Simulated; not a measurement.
# Phonon calculation of ScAl3

- system: ScAl3 (Pm-3m, 4 atoms in the cell)
- method: DFT LDA, scalar-relativistic, plane waves, PAW, no spin polarisation

The structure derives from a Materials Project entry. It belongs to a series of runs on one base structure; here: zone-centre phonons at 35 GPa. Figures and captions count atoms from 1; the log counts them from 0 in places.

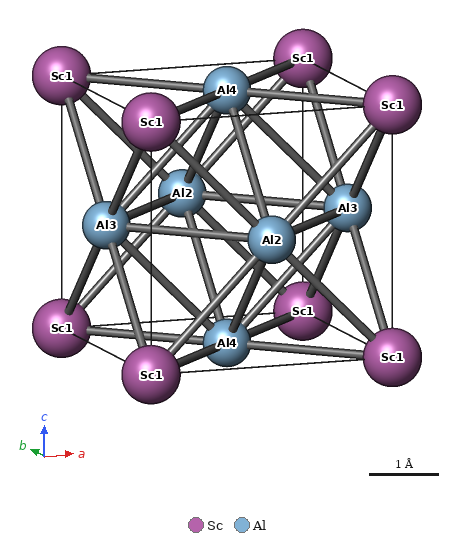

Fig. 1: The structure as given in the input (ball-and-stick view of the cell of the calculation, seen slightly off an axis; atoms are numbered from 1 in the order of the input). Near neighbours in the crystal (not all of them lie inside the picture): Sc has 12 Al at 2.64 Å; Al has 8 Al at 2.64 Å and 4 Sc at 2.64 Å.

Input file
```yaml
crystal:
  lattice:
    - [3.7353628291, 0.0, 0.0]
    - [0.0, 3.7353628291, 0.0]
    - [0.0, 0.0, 3.7353628291]
  atoms:
    - { symbol: Sc, position: [0.0, 0.0, 0.0] }
    - { symbol: Al, position: [0.5, 0.0, 0.5] }
    - { symbol: Al, position: [0.0, 0.5, 0.5] }
    - { symbol: Al, position: [0.5, 0.5, 0.0] }
basis:
  ecutwfc: 420
kpoints:
  mp_grid: { grid: [12, 12, 12] }
hamiltonian:
  xc: lda
scf:
  occupations: { method: fermi_dirac, width: 0.15 }
output:
  eigenvalues: true
phonons:
  method: dfpt
  eigenvectors: true
```

Run on 1 thread of Intel Xeon (Granite Rapids), 32 GiB of memory available, shared host.

Launch command:
```bash
dft run input.yaml --threads 1 --pin off --max-ram 3072MiB --backend cpu --events-out ev --progress --plain --runs-dir out
```

What the program printed
```
band count auto-derived: 15 (N_el = 20.0; filled up to band 10; 14 by the electrons, moments and atoms)
zone centre: on kpoints.mp_grid the ground state, and the responses unless they are solved on pairs of k-points, stand on 343 of the mesh's 1728 k-points, reduced under 8 symmetry operations, with k and −k counted as one. Each operation leaves every solved displacement unchanged or reverses it
Engine: dft, x86_64-unknown-linux-gnu
Pseudopotentials: kind: paw
Pseudopotential: Sc, paw, valence charge 11, recommended cutoff 420 eV (normal), Sc.paw
Pseudopotential: Al, paw, valence charge 3, recommended cutoff 420 eV (normal), Al.paw
Functional definition: SPW92
  exchange = slater_x
  correlation = pw_c
Crystal: 4 atoms, lattice volume = 52.119 Å³
Basis set: ecut = 420 eV, 1021 PW (Γ), exchange–correlation on 50×50×50 points (8 copies of the dense FFT grid, shifted against one another)
Bands: 15, of which v1, the nominal top of the filled ones, is band 10 counted from 1 (9 counted from 0)
Symmetry: 48 space group operations
k-points: 343 of 1728 (irreducible under 8 space group operations)
Non-local potential: Sc, projectors of the file, l = 0: 3, l = 1: 2, l = 2: 3, l = 3: 1
Non-local potential: Al, projectors of the file, l = 0: 2, l = 1: 2, l = 2: 1
PAW form: soft (Blöchl's): semilocal exchange-correlation on the pseudo side does not see the compensation charge
PAW frozen core: Sc, regenerated for the run's functional, and the local potential with it (the file was generated under x = pbe(κ = 0.804, μ = 0.2195149727645171), c = pbe(β = 0.06672455060314922))
PAW frozen core: Al, regenerated for the run's functional, and the local potential with it (the file was generated under x = pbe(κ = 0.804, μ = 0.2195149727645171), c = pbe(β = 0.06672455060314922))
PAW one-centre angular grid: Sc, 590 points (default); XC on 64 Gauss nodes
PAW one-centre angular grid: Al, 110 points (default); XC on 64 Gauss nodes
Initial density: superposition of atomic densities (neutral atoms: chi_scale 0, normalization atom), corrected by the library's trained network
Initial wavefunctions: pseudopotential atomic-orbital guess
Functional: x = slater, c = lda
SCF iter   1: F=—  HF=-3628.480321 eV  |F-HF|=—  |Δ(HF+E_count)|=         —  Δρ=5.87e-3  dr2=2.96e-2  ethr=1.77e-3  ⟨swp⟩=5.5  Hψ=30332  notcnv=0
preconditioner: auto → none  [metal: Δε(μ)=0.086 eV  Ē_g=6.964 eV  σ=0.150 eV  W_gap=0.14  n_scr=6 (ndim 8)  ℏωp=17.8 eV  f_vac=0.000  D(μ)=1.00/eV (n_scr^D=6)  sad-step TF]
SCF iter   2: F=—  HF=-3628.474847 eV  |F-HF|=—  |Δ(HF+E_count)|=   5.47e-3  Δρ=3.73e-3  dr2=1.45e-2  ethr=1.48e-4  ⟨swp⟩=1.0  Hψ=7889  notcnv=0
SCF iter   3: F=—  HF=-3628.470709 eV  |F-HF|=—  |Δ(HF+E_count)|=   4.14e-3  Δρ=8.00e-4  dr2=4.19e-4  ethr=7.25e-5  ⟨swp⟩=2.0  Hψ=6951  notcnv=0
SCF iter   4: F=—  HF=-3628.470607 eV  |F-HF|=—  |Δ(HF+E_count)|=   1.02e-4  Δρ=1.24e-4  dr2=5.03e-6  ethr=2.10e-6  ⟨swp⟩=2.6  Hψ=8728  notcnv=0
SCF iter   5: F=—  HF=-3628.470608 eV  |F-HF|=—  |Δ(HF+E_count)|=   2.33e-7  Δρ=1.38e-5  dr2=1.84e-7  ethr=2.51e-8  ⟨swp⟩=2.4  Hψ=7488  notcnv=0
SCF iter   6: F=—  HF=-3628.470607 eV  |F-HF|=—  |Δ(HF+E_count)|=   9.55e-8  Δρ=1.73e-6  dr2=2.39e-9  ethr=9.20e-10  ⟨swp⟩=2.3  Hψ=7202  notcnv=0
SCF iter   7: F=—  HF=-3628.470607 eV  |F-HF|=—  |Δ(HF+E_count)|=  7.45e-10  Δρ=1.86e-7  dr2=1.16e-11  ethr=1.20e-11  ⟨swp⟩=2.2  Hψ=6963  notcnv=0
SCF iter   8: F=-3628.470607 eV  HF=-3628.470607 eV  |F-HF|=9.09e-13  |Δ(HF+E_count)|=  4.55e-12  Δρ=6.09e-9  dr2=8.46e-15  ethr=1.00e-12  ⟨swp⟩=4.4  Hψ=17422  notcnv=0
SCF 1 converged in 8 iterations: F = -3628.470607 eV  dr2 = 8.46e-15
  greatest PAW one-centre occupation: 0.998 electrons in one spin orbital (limit 2), on the Sc atom at site 0 (counted from 0), in its partial waves of l = 0
```

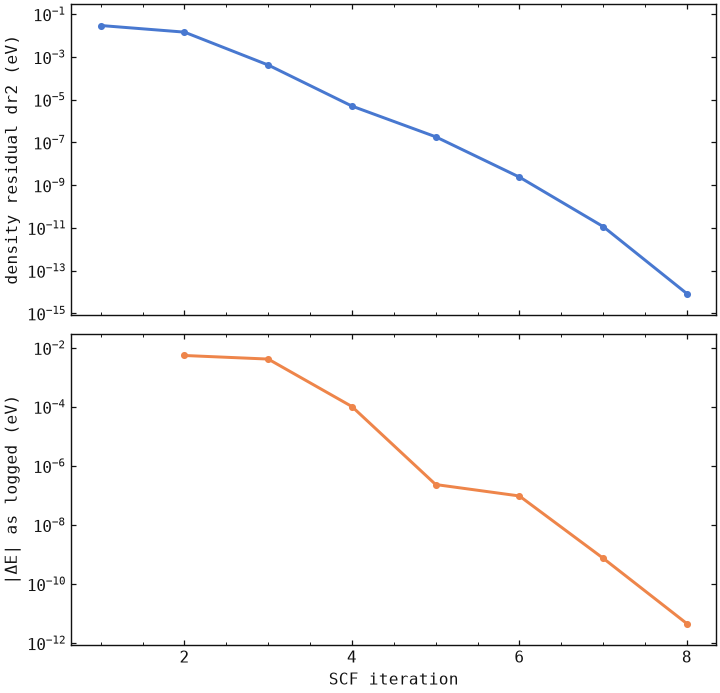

Fig. 2: Convergence of the self-consistent field: density residual dr2 and size of the energy change against the SCF iteration. The residual falls at every step.

```
DFPT response loops at Γ: preconditioner auto → Kerker (q_TF=auto, 2.326 Å⁻¹) (partly filled bands, converged f_vac=0.000); β = 1.00, the filter's whole step (`scf.mixing.beta` (0.50) is not read by the response loops under this deck's `scf.mixing.preconditioner`; to damp them name `kerker` or `kerker_dos`, under which they read `scf.mixing.beta`, and type it under 1.00, their step now; both keys bind the ground state too); Broyden in place of MSR1
SCF converged after 8 iterations
Free energy (F): -3628.470607 eV
Harris-Foulkes:  -3628.470607 eV  (|F-HF|=9.09e-13)
Internal energy: -3628.394701 eV  (E = F + TS)
E sigma→0 (E₀):  -3628.432654 eV
Entropy (-TS):   -0.075907 eV (-18.977 meV/atom)
Fermi energy:    12.265585 eV
--- Per-component energies (eV) ---
  E_band       = -61.254828
  E_kinetic    = 353.897004
  E_local      = -904.738450  (includes V_loc(G=0)·N_el)
  E_nonlocal   = 126.174476
  E_hartree    = 363.282831
  E_xc         = -230.933291
  E_vxc        = -228.874526  (∫ρ·V_xc dr)
  E_paw        = -2244.218822  (= ΣΔE_a)
  E_vpaw       = -134.278989  (= ΣTr[D̂ρ^β])
  E_aug_tail   = -0.000006  (compensation charges beyond the density's cutoff)
  E_ewald      = -1092.330515
  E_core_change = 0.472072  (= ΣΔE_core)
  E_smearing   = -0.075907  (= −TS)
  E_closure    = 0.000000  (closes the sum)
  Σ components = -3628.470607   (vs F -3628.470607, Δ=0.00e0)
--- Band table (eV; the first three rows and the last of 343) ---
  k-point 0: bands = ["-35.3079", "-14.4193", "-14.4193", "-14.4193", "0.8904", "9.2209", "9.2209", "10.4986", "10.4986", "10.4986", "13.5235", "13.6369", "13.6369", "13.6369", "19.0103"]
  k-point 1: bands = ["-35.3074", "-14.4271", "-14.4188", "-14.4188", "0.9706", "8.7206", "9.2706", "10.4778", "10.4778", "10.7525", "13.6274", "13.6274", "13.6676", "13.8858", "18.2454"]
  k-point 2: bands = ["-35.3063", "-14.4484", "-14.4173", "-14.4173", "1.2086", "7.7453", "9.4140", "10.4188", "10.4188", "11.2102", "13.6192", "13.6192", "13.7543", "14.7014", "17.2599"]
  k-point 342: bands = ["-35.2912", "-14.4976", "-14.4976", "-14.4976", "6.8614", "7.0010", "7.0010", "7.0010", "9.2882", "9.2882", "9.2882", "14.0661", "15.5614", "15.5614", "17.7330"]
--- Phonons (Γ-DFPT): 3 representative perturbations + reference, on 343 of 1728 k-points (Σ response iterations 9) ---
  k mesh reduced under 8 symmetry operations, with k and −k counted as one. Each operation leaves every solved displacement unchanged or reverses it
  ASR residual: 8.833e-4 → 0.000e0 eV/Å²; symmetrization residual: 1.745e-6 eV/Å²
  ASR residual per site (eV/Å²): 8.83e-4 1.67e-5 1.67e-5 1.67e-5
  Γ frequencies (cm⁻¹): 0.00 0.00 0.00 344.80 344.80 344.80 359.32 359.32 359.32 477.64 477.64 477.64
  non-analytic LO–TO correction: not included (Born effective charges unavailable; polar crystals: no LO–TO splitting at Γ)
```

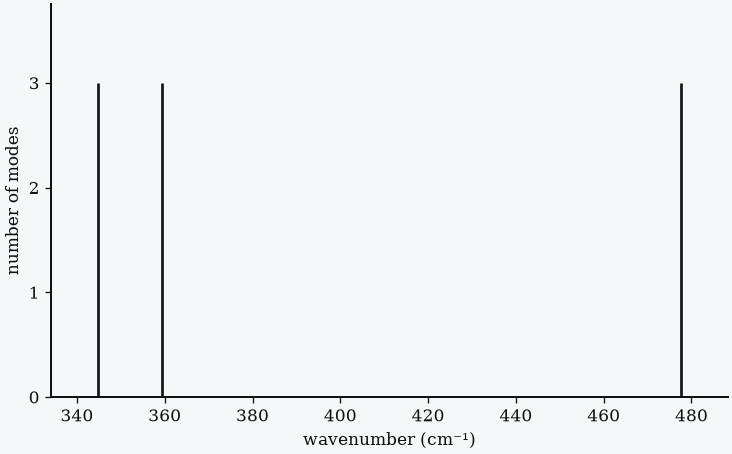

Fig. 3: Optical phonons at the zone centre (no LO–TO term); neighbouring modes closer than 3 cm⁻¹ are counted in one stick. 9 modes from 345 to 478 cm⁻¹, none imaginary.

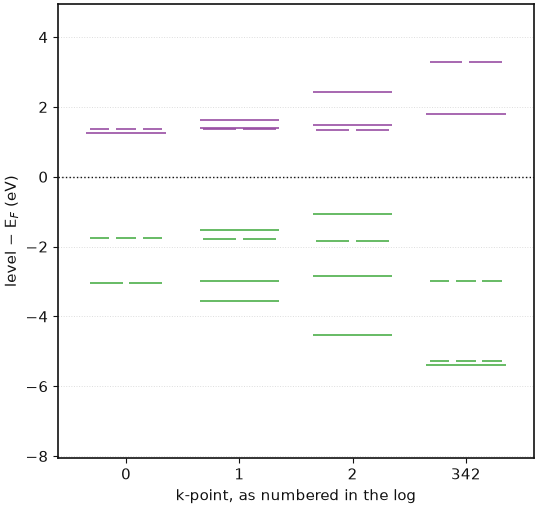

Fig. 4: Kohn–Sham levels near the Fermi level (dotted) at the few k-points that the log prints; levels within 0.02 eV of each other stand side by side. The system is metallic on the full mesh.

Results in brief

| quantity | value |
| --- | --- |
| outcome | converged |
| space group (tolerance 0.01 Å) | Pm-3m (221) |
| electrons treated | 20 |
| free energy | −3628.4706 eV |
| Fermi energy | 12.266 eV |
| gap on the k-point mesh | none (metallic) |
| wall time | 44 s |
| peak memory | 1.2 GiB |

Results for this metal are sensitive to the k-point mesh.
